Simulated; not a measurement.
**ZnGa7N8 (charge −1): geometry relaxation (part 1 of 2)**

- system: ZnGa7N8 (defect cell, 16 atoms in the cell, total charge −1)
- method: DFT PBE, scalar-relativistic, plane waves, PAW, no spin polarisation

The structure derives from an entry of the Crystallography Open Database.

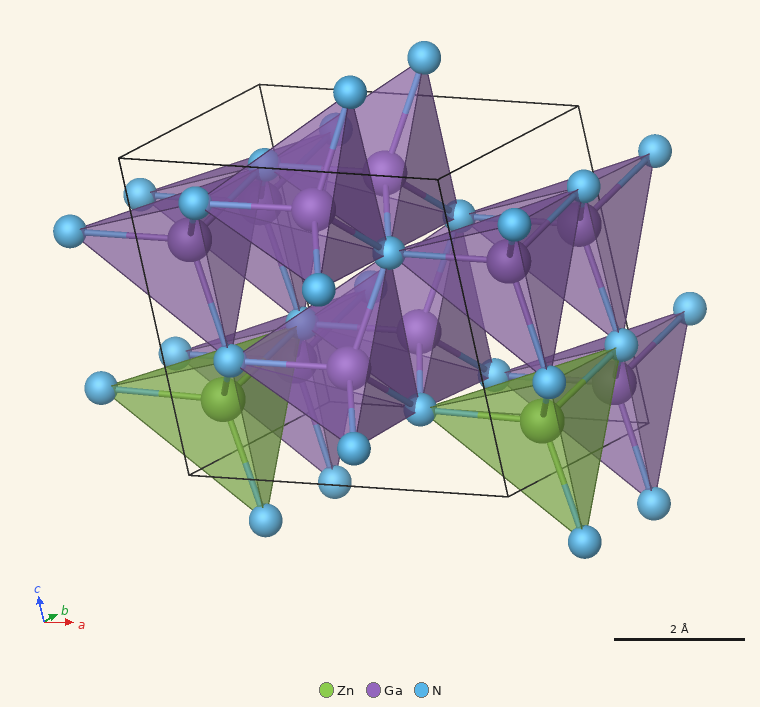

*The starting structure (polyhedral view of the cell of the calculation, seen slightly off an axis; polyhedra are completed across the faces of the cell).*

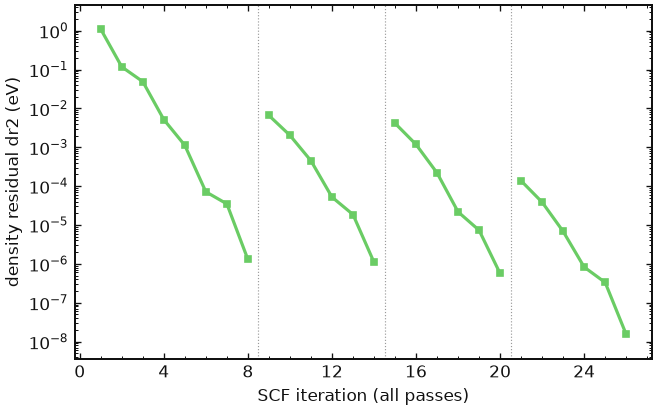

*Convergence of the self-consistent field: density residual dr2 against the SCF iteration. The dotted lines part the SCF passes of the relaxation: geometry steps, rejected trials and re-solves on a re-selected basis.*

The passes take 8, 6, 6 and 6 iterations.

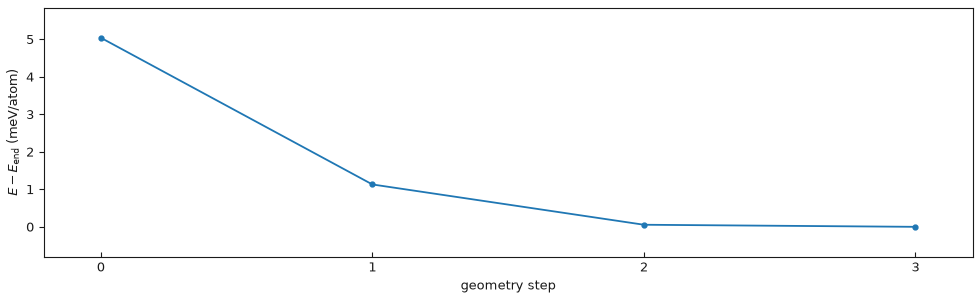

*Progress of the relaxation, step by step (the first geometry is step 0 here and step 1 in the log).*

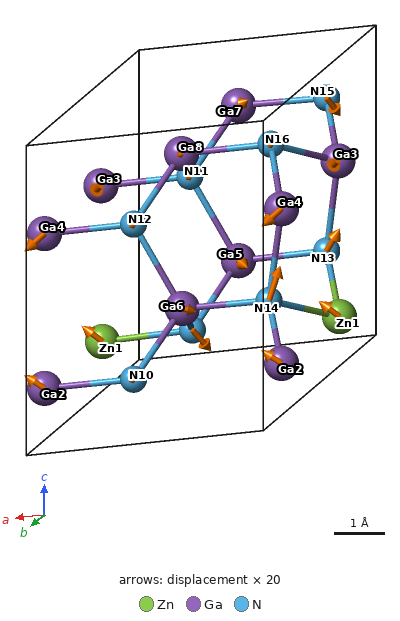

*The starting structure with the displacements as orange arrows, magnified 20 times (ball-and-stick view of the cell of the calculation, seen at an oblique angle).*

N14 moves most: 0.037 Å. By element the largest moves are N 0.037 Å, Ga 0.028 Å, Zn 0.027 Å. The cell doesn't change. Among the contacts that change: Ga3–N13 1.976 → 1.933 Å, Ga4–N15 1.973 → 1.933 Å, Zn1–N15 1.986 → 2.021 Å, Ga7–N9 1.972 → 1.941 Å. Among the angles that change: N9–Zn1–N15 111.7° → 109.4°. After 3 geometry steps the energy has fallen by 5.0 meV per atom. The largest force component goes from 0.66 to 0.0033 eV/Å. (Atoms are counted from 1 in the order of the input.)

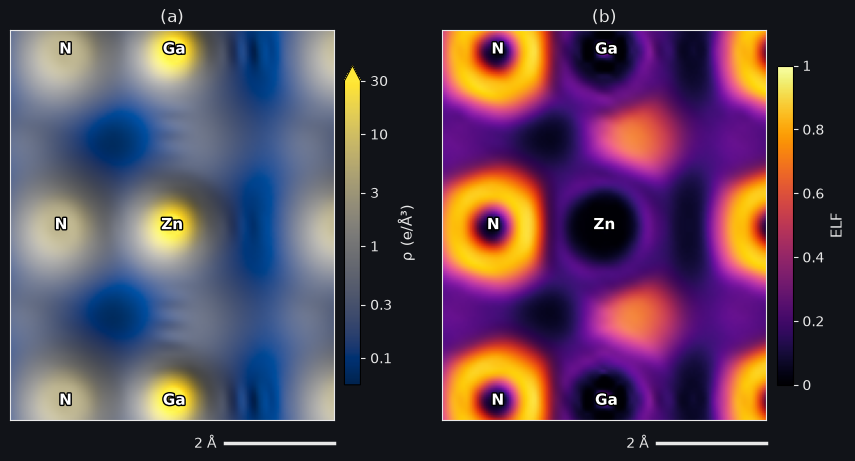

*(a) valence electron density; (b) electron localisation function on the (001) plane of the calculation cell.*

Atoms in the plane: Zn, Ga and N. Zn–N (2.03 Å): ρ at the midpoint is about 0.61 e/Å³; the ELF is about 0.35 at the midpoint. Ga–N (1.98 Å): ρ at the midpoint is about 0.7 e/Å³; the ELF is about 0.45 at the midpoint. Away from the nuclei the density in this plane falls to 0.06 e/Å³ at its lowest. Core electrons are frozen (PAW), so the fields are smoothed inside the atomic spheres.

The input and output of the run follow.

### Input
```yaml
crystal:
  lattice:
    - [0.0, 0.0, -5.243030492]
    - [-3.2184289239, 5.5744824167, 0.0]
    - [6.4368578478, 0.0, 0.0]
  atoms:
    - { symbol: Zn, position: [-0.0037534483, 0.3318939197, 0.16148561] }
    - { symbol: Ga, position: [0.0016346999, 0.8346440601, 0.1659389563] }
    - { symbol: Ga, position: [0.0016332739, 0.3339963415, 0.6652916123] }
    - { symbol: Ga, position: [0.0016352815, 0.8346418168, 0.6652913274] }
    - { symbol: Ga, position: [0.500109812, 0.1680571778, 0.3318842814] }
    - { symbol: Ga, position: [0.5001102274, 0.6671744898, 0.3318846675] }
    - { symbol: Ga, position: [0.5001069856, 0.1680556218, 0.8327633834] }
    - { symbol: Ga, position: [0.502872522, 0.6677621826, 0.8321784113] }
    - { symbol: "N", position: [0.6131066327, 0.3392230923, 0.1700879512] }
    - { symbol: "N", position: [0.6263255438, 0.8341696089, 0.16499629] }
    - { symbol: "N", position: [0.6263237212, 0.3349475428, 0.6657726772] }
    - { symbol: "N", position: [0.6263247251, 0.8341693457, 0.6657704977] }
    - { symbol: "N", position: [0.1308315999, 0.1623605141, 0.3323279924] }
    - { symbol: "N", position: [0.1299943811, 0.6759773778, 0.3305219575] }
    - { symbol: "N", position: [0.1281803521, 0.1679315182, 0.8275594872] }
    - { symbol: "N", position: [0.1258997897, 0.6677604792, 0.8321786678] }
  host:
    lattice:
      - [3.2184289239, 0.0, 0.0]
      - [-1.6092144619, 2.7872412084, 0.0]
      - [0.0, 0.0, 5.243030492]
    atoms:
      - { symbol: Ga, position: [0.3333333333, 0.6666666667, -0.0008683119] }
      - { symbol: Ga, position: [0.6666666667, 0.3333333333, 0.4991316881] }
      - { symbol: "N", position: [0.3333333333, 0.6666666667, 0.3758683119] }
      - { symbol: "N", position: [0.6666666667, 0.3333333333, 0.8758683119] }
total_charge: -1
basis:
  ecutwfc: 420
  xc_grid: 2
kpoints:
  mp_grid: { grid: [3, 3, 3], shift: [0.0, 0.0, 0.0] }
hamiltonian:
  xc: pbe
scf:
  occupations: { method: gaussian, width: 0.01 }
output:
  forces: true
  stress: false
  eigenvalues: true
  charged_corrections:
    defect_position: [0.00086831, 0.33333333, 0.16666667]
    epsilon: [[10.4942, 0.0, 0.0], [0.0, 10.4942, 0.0], [0.0, 0.0, 11.6904]]
  write_density: true
  write_potential: true
  elf: true
  volumetric_format: npy
relax:
  adjacent_minimum: "off"
  f_tol: 0.025
  max_steps: 45
```

Launched with:
```bash
dft run input.yaml --threads 2 --pin off --max-ram 5120MiB --backend cpu --events-out ev --progress --plain --runs-dir out
```

### Log
```
Engine: dft, x86_64-unknown-linux-gnu
Pseudopotentials: kind: paw
Pseudopotential: Zn, paw, valence charge 12, recommended cutoff 420 eV (normal), Zn.paw
Pseudopotential: Ga, paw, valence charge 13, recommended cutoff 420 eV (normal), Ga.paw
Pseudopotential: N, paw, valence charge 5, recommended cutoff 420 eV (normal), N.paw
Functional definition: PBE
  parameter kappa = 0.804
  parameter beta = 0.06672455060314922
  exchange = pbe_x(kappa = kappa, mu = beta*pi^2/3)
  correlation = pbe_c(beta = beta)
Crystal: 16 atoms, lattice volume = 188.131 Å³
Basis set: ecut = 420 eV, 3713 PW (Γ), exchange–correlation on 72×90×90 points (8 copies of the dense FFT grid, shifted against one another)
Bands: 88, of which v1, the nominal top of the filled ones, is band 72 counted from 1 (71 counted from 0)
Symmetry: 1 space group operations
Space group: P1 (ITA 1), of the structure as read, at distance tolerance 5.7e-5 Å
k-points: 14 of 27 (time reversal used)
Non-local potential: Zn, projectors of the file, l = 0: 2, l = 1: 2, l = 2: 3, l = 3: 1
Non-local potential: Ga, projectors of the file, l = 0: 2, l = 1: 2, l = 2: 3, l = 3: 1
Non-local potential: N, projectors of the file, l = 0: 2, l = 1: 2, l = 2: 1
PAW form: soft (Blöchl's): semilocal exchange-correlation on the pseudo side does not see the compensation charge
PAW one-centre angular grid: Zn, 590 points (default); XC on 64 Gauss nodes
PAW one-centre angular grid: Ga, 590 points (default); XC on 64 Gauss nodes
PAW one-centre angular grid: N, 110 points (default); XC on 64 Gauss nodes
Initial density: superposition of atomic densities (neutral atoms scaled as one to the charged cell's electrons: chi_scale 0, normalization atom), corrected by the library's trained network
Initial wavefunctions: pseudopotential atomic-orbital guess
Functional: x = pbe(κ = 0.804, μ = 0.2195149727645171), c = pbe(β = 0.06672455060314922)
SCF iter   1: F=—  HF=-32868.236658 eV  |F-HF|=—  |Δ(HF+E_count)|=         —  Δρ=3.18e-2  dr2=1.09e0  ethr=1.77e-3  ⟨swp⟩=6.0  Hψ=4504  notcnv=0
preconditioner: auto → Resta (q_TF=auto, 2.609 Å⁻¹)  ε∞=5.5  [insulator: Δε(μ)=1.204 eV  Ē_g=15.314 eV  σ=0.010 eV  W_gap=1.00  n_scr=58 (ndim 8)  ℏωp=32.5 eV  f_vac=0.010  D(μ)=0.00/eV (n_scr^D=0)  ε∞_Penn≈5.5]
SCF iter   2: F=—  HF=-32867.835141 eV  |F-HF|=—  |Δ(HF+E_count)|=   4.02e-1  Δρ=9.14e-3  dr2=1.17e-1  ethr=7.60e-4  ⟨swp⟩=2.0  Hψ=2427  notcnv=0  defer=121
SCF iter   3: F=—  HF=-32867.762479 eV  |F-HF|=—  |Δ(HF+E_count)|=   7.27e-2  Δρ=5.38e-3  dr2=4.88e-2  ethr=8.16e-5  ⟨swp⟩=2.0  Hψ=2141  notcnv=0  defer=121
SCF iter   4: F=—  HF=-32867.750826 eV  |F-HF|=—  |Δ(HF+E_count)|=   1.17e-2  Δρ=1.91e-3  dr2=5.15e-3  ethr=3.39e-5  ⟨swp⟩=2.0  Hψ=2365  notcnv=0  defer=121
SCF iter   5: F=—  HF=-32867.752964 eV  |F-HF|=—  |Δ(HF+E_count)|=   2.14e-3  Δρ=1.09e-3  dr2=1.12e-3  ethr=3.58e-6  ⟨swp⟩=2.1  Hψ=2262  notcnv=0  defer=121
SCF iter   6: F=—  HF=-32867.753277 eV  |F-HF|=—  |Δ(HF+E_count)|=   3.13e-4  Δρ=2.07e-4  dr2=7.14e-5  ethr=7.80e-7  ⟨swp⟩=2.0  Hψ=2217  notcnv=0  defer=121
SCF iter   7: F=—  HF=-32867.753304 eV  |F-HF|=—  |Δ(HF+E_count)|=   2.71e-5  Δρ=1.24e-4  dr2=3.49e-5  ethr=1.09e-8  ⟨swp⟩=15.4  Hψ=11707  notcnv=0
SCF iter   8: F=-32867.753304 eV  HF=-32867.753305 eV  |F-HF|=4.98e-7  |Δ(HF+E_count)|=   1.11e-6  Δρ=2.87e-5  dr2=1.30e-6  ethr=1.09e-8  ⟨swp⟩=9.1  Hψ=9369  notcnv=0
SCF 1 converged in 8 iterations: F = -32867.753304 eV  dr2 = 1.30e-6
  greatest PAW one-centre occupation: 0.996 electrons in one spin orbital (limit 2), on the Ga atom at site 5 (counted from 0), in its partial waves of l = 2
relax step   1: F+E_penalty+E_count = -32867.75330448 eV  Δ(F+E_penalty+E_count) = +0.000e0 eV  max|allowed force component| = 6.598e-1 eV/Å  Δτ_max = 0.0000 Å  (8 SCF iters, dr2 threshold 1.56e-5 eV, accepted)
Initial density: handed on by an earlier stage of this run
Initial wavefunctions: those handed on with the density
iter 1 solved again at ethr=4.37e-6 eV; its pass at ethr=3.10e-3 eV (dr2=6.30e-3 eV) is discarded
SCF iter   1: F=—  HF=-32867.817519 eV  |F-HF|=—  |Δ(HF+E_count)|=         —  Δρ=2.33e-3  dr2=6.58e-3  ethr=4.37e-6  ⟨swp⟩=2.0  Hψ=3335  notcnv=0  defer=121
preconditioner: auto → Resta (q_TF=auto, 2.609 Å⁻¹)  ε∞=5.2  [insulator: Δε(μ)=1.302 eV  Ē_g=15.935 eV  σ=0.010 eV  W_gap=1.00  n_scr=58 (ndim 8)  ℏωp=32.5 eV  f_vac=0.008  D(μ)=0.00/eV (n_scr^D=0)  ε∞_Penn≈5.2]
SCF iter   2: F=—  HF=-32867.816395 eV  |F-HF|=—  |Δ(HF+E_count)|=   1.12e-3  Δρ=1.14e-3  dr2=2.03e-3  ethr=4.37e-6  ⟨swp⟩=2.0  Hψ=1461  notcnv=0  defer=121
SCF iter   3: F=—  HF=-32867.816003 eV  |F-HF|=—  |Δ(HF+E_count)|=   3.92e-4  Δρ=4.72e-4  dr2=4.50e-4  ethr=1.41e-6  ⟨swp⟩=2.0  Hψ=1600  notcnv=0  defer=121
SCF iter   4: F=—  HF=-32867.815893 eV  |F-HF|=—  |Δ(HF+E_count)|=   1.09e-4  Δρ=1.40e-4  dr2=5.23e-5  ethr=3.12e-7  ⟨swp⟩=2.0  Hψ=1521  notcnv=0  defer=121
SCF iter   5: F=—  HF=-32867.815888 eV  |F-HF|=—  |Δ(HF+E_count)|=   4.94e-6  Δρ=1.10e-4  dr2=1.86e-5  ethr=1.89e-8  ⟨swp⟩=17.2  Hψ=13637  notcnv=0
SCF iter   6: F=-32867.815880 eV  HF=-32867.815880 eV  |F-HF|=2.31e-7  |Δ(HF+E_count)|=   8.36e-6  Δρ=2.48e-5  dr2=1.10e-6  ethr=1.29e-8  ⟨swp⟩=11.7  Hψ=10903  notcnv=0
SCF 2 converged in 6 iterations: F = -32867.815880 eV  dr2 = 1.10e-6
  greatest PAW one-centre occupation: 0.996 electrons in one spin orbital (limit 2), on the Ga atom at site 1 (counted from 0), in its partial waves of l = 2
relax step   2: F+E_penalty+E_count = -32867.81588028 eV  Δ(F+E_penalty+E_count) = -6.258e-2 eV  max|allowed force component| = 3.121e-1 eV/Å  Δτ_max = 0.0212 Å  (6 SCF iters, dr2 threshold 2.72e-5 eV, accepted)
SCF iter   1: F=—  HF=-32867.834092 eV  |F-HF|=—  |Δ(HF+E_count)|=         —  Δρ=1.71e-3  dr2=4.15e-3  ethr=2.85e-5  ⟨swp⟩=3.1  Hψ=2756  notcnv=0  defer=121
preconditioner: auto → Resta (q_TF=auto, 2.609 Å⁻¹)  ε∞=5.2  [insulator: Δε(μ)=1.361 eV  Ē_g=15.940 eV  σ=0.010 eV  W_gap=1.00  n_scr=58 (ndim 8)  ℏωp=32.5 eV  f_vac=0.008  D(μ)=0.00/eV (n_scr^D=0)  ε∞_Penn≈5.2]
SCF iter   2: F=—  HF=-32867.833339 eV  |F-HF|=—  |Δ(HF+E_count)|=   7.53e-4  Δρ=8.44e-4  dr2=1.18e-3  ethr=2.88e-6  ⟨swp⟩=2.0  Hψ=1555  notcnv=0  defer=121
SCF iter   3: F=—  HF=-32867.833125 eV  |F-HF|=—  |Δ(HF+E_count)|=   2.14e-4  Δρ=3.45e-4  dr2=2.19e-4  ethr=8.21e-7  ⟨swp⟩=2.0  Hψ=1556  notcnv=0  defer=121
SCF iter   4: F=—  HF=-32867.833077 eV  |F-HF|=—  |Δ(HF+E_count)|=   4.74e-5  Δρ=9.19e-5  dr2=2.18e-5  ethr=1.52e-7  ⟨swp⟩=2.0  Hψ=2015  notcnv=0  defer=121
SCF iter   5: F=—  HF=-32867.833077 eV  |F-HF|=—  |Δ(HF+E_count)|=   4.31e-7  Δρ=6.77e-5  dr2=7.32e-6  ethr=4.23e-9  ⟨swp⟩=15.9  Hψ=11700  notcnv=0
SCF iter   6: F=-32867.833074 eV  HF=-32867.833074 eV  |F-HF|=4.60e-8  |Δ(HF+E_count)|=   3.24e-6  Δρ=1.74e-5  dr2=5.66e-7  ethr=4.23e-9  ⟨swp⟩=11.9  Hψ=11239  notcnv=0
SCF 3 converged in 6 iterations: F = -32867.833074 eV  dr2 = 5.66e-7
relax step   3: F+E_penalty+E_count = -32867.83307368 eV  Δ(F+E_penalty+E_count) = -1.719e-2 eV  max|allowed force component| = 6.252e-2 eV/Å  Δτ_max = 0.0174 Å  (6 SCF iters, dr2 threshold 6.09e-6 eV, accepted)
SCF iter   1: F=—  HF=-32867.833956 eV  |F-HF|=—  |Δ(HF+E_count)|=         —  Δρ=4.30e-4  dr2=1.37e-4  ethr=2.23e-6  ⟨swp⟩=3.0  Hψ=2747  notcnv=0  defer=121
preconditioner: auto → Resta (q_TF=auto, 2.609 Å⁻¹)  ε∞=5.2  [insulator: Δε(μ)=1.366 eV  Ē_g=15.940 eV  σ=0.010 eV  W_gap=1.00  n_scr=58 (ndim 8)  ℏωp=32.5 eV  f_vac=0.008  D(μ)=0.00/eV (n_scr^D=0)  ε∞_Penn≈5.2]
SCF iter   2: F=—  HF=-32867.833937 eV  |F-HF|=—  |Δ(HF+E_count)|=   1.91e-5  Δρ=2.20e-4  dr2=3.86e-5  ethr=9.48e-8  ⟨swp⟩=2.1  Hψ=1539  notcnv=0  defer=121
SCF iter   3: F=—  HF=-32867.833963 eV  |F-HF|=—  |Δ(HF+E_count)|=   2.60e-5  Δρ=6.56e-5  dr2=6.83e-6  ethr=2.68e-8  ⟨swp⟩=2.9  Hψ=2084  notcnv=0  defer=121
SCF iter   4: F=—  HF=-32867.833961 eV  |F-HF|=—  |Δ(HF+E_count)|=   1.53e-6  Δρ=2.16e-5  dr2=8.27e-7  ethr=4.74e-9  ⟨swp⟩=2.0  Hψ=1514  notcnv=0  defer=121
SCF iter   5: F=—  HF=-32867.833961 eV  |F-HF|=—  |Δ(HF+E_count)|=   1.89e-8  Δρ=1.39e-5  dr2=3.32e-7  ethr=5.74e-10  ⟨swp⟩=2.0  Hψ=1517  notcnv=0  defer=121
SCF iter   6: F=-32867.833961 eV  HF=-32867.833961 eV  |F-HF|=7.80e-9  |Δ(HF+E_count)|=   1.17e-7  Δρ=2.73e-6  dr2=1.53e-8  ethr=6.94e-11  ⟨swp⟩=11.4  Hψ=8343  notcnv=0
SCF 4 converged in 6 iterations: F = -32867.833961 eV  dr2 = 1.53e-8
relax step   4: F+E_penalty+E_count = -32867.83396100 eV  Δ(F+E_penalty+E_count) = -8.873e-4 eV  max|allowed force component| = 3.291e-3 eV/Å  Δτ_max = 0.0074 Å  (6 SCF iters, accepted)
SCF converged after 6 iterations
Free energy (F): -32867.833961 eV
Harris-Foulkes:  -32867.833961 eV  (|F-HF|=7.80e-9)
Internal energy: -32867.833961 eV  (E = F + TS)
E sigma→0 (E₀):  -32867.833961 eV
Fermi energy:    10.225809 eV
```

Run time: the PBE relaxation behind this (16 atoms in its input) took 2 min of wall time on 2 threads of Intel Xeon at 2.5 GHz (Skylake/Cascade Lake), with a peak memory of 0.65 GiB. The machine was shared, so the time is rough. The program was a development build.
